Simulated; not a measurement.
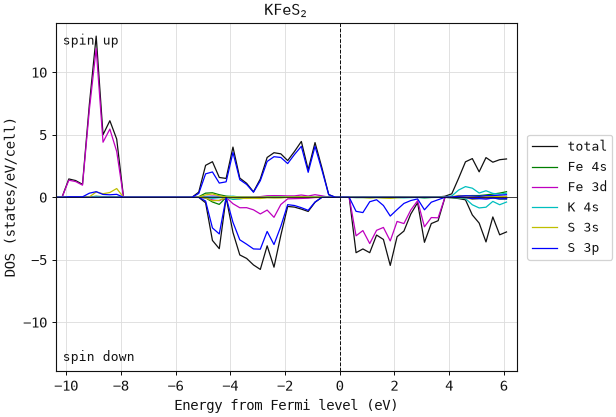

Density of states. Energies are counted from the Fermi level. The partial curves are projected on Löwdin-orthogonalised atomic shells; they sum to less than the total at higher energies, where shells without a projector contribute. Spin-down states are drawn negative.

System: KFeS$_{2}$, space group C2/c (No. 15), 8 atoms in the cell, a database entry, rescaled.

DFT with r2SCAN, PAW plane waves, Ueff = 5.57 eV on Fe d, spin-polarised, 3×3×4 k mesh, Fermi-Dirac smearing of 0.1 eV.

**Metal or insulator, going by the density of states?**

There is a gap; over the k points computed it is 0.93 eV.

**What is the character of the states on either side of the gap?**

By projected weight, the top eV of the valence band is S 3p almost alone; the bottom eV of the conduction band is Fe 3d (80 %) and S 3p (20 %). The gap is of charge-transfer type, from anion p to metal d states.

**What do the unequal spin channels mean for the moment?**

The two spin channels differ: the cell has a net moment of 10.0 μB, with spin up in the majority.

Gaps of Fe, Co and Ni magnets come out somewhat low on these PAW datasets. This magnetic state lies 113 meV an atom above the lowest one found. The cell is at 8 GPa in this functional.

The run behind this (8 atoms in its input) took 1.9 min (wall time) on one thread (processor not recorded). Command: `dft run input.yaml --threads 1 --pin off --max-ram 2560MiB --backend cpu --events-out ev --progress --plain --runs-dir out`. The program was a development build.
